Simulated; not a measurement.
# P vacancy in CdP₂: how the atoms around it move

A P vacancy in CdP₂, a crystal with space group Pna2₁: charge state −1, in a supercell of 71 atoms whose total spin moment was set to 2 μB. The atoms were relaxed with PBEsol.

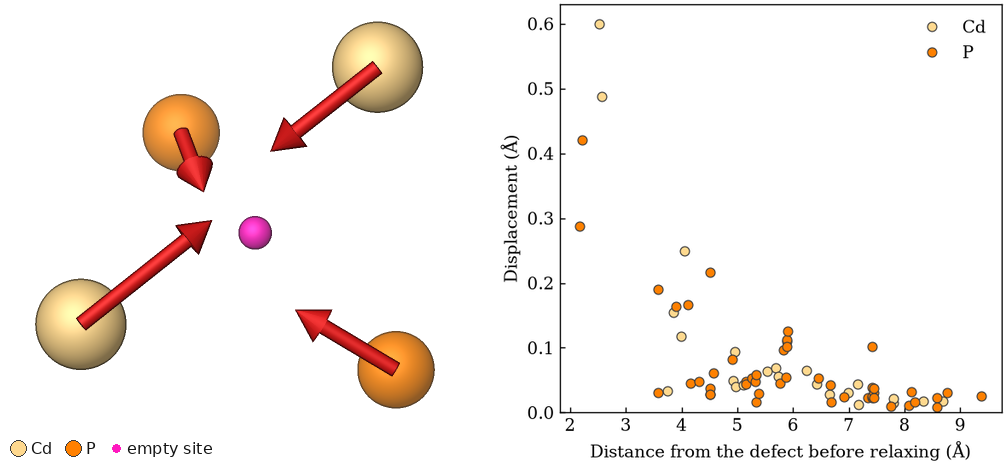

Left: the surroundings of the defect before relaxing, with arrows 3 times as long as the displacements. Right: how far each atom moves.

The nearest neighbours of the empty site are two P. Their distance from it shrinks from 2.19 to 1.86 Å on average. The largest displacement is 0.60 Å; beyond 5.4 Å, half the shortest distance between a defect and its periodic image, no atom moves by more than 0.13 Å.

Measured cost: 6.5 min on 8 threads of Arm Neoverse V1, shared host (relaxation of atoms, PBEsol, spin-polarised, Cd24P47, 71 atoms, charge -1, k-mesh 1×1×1, cutoff 420 eV).
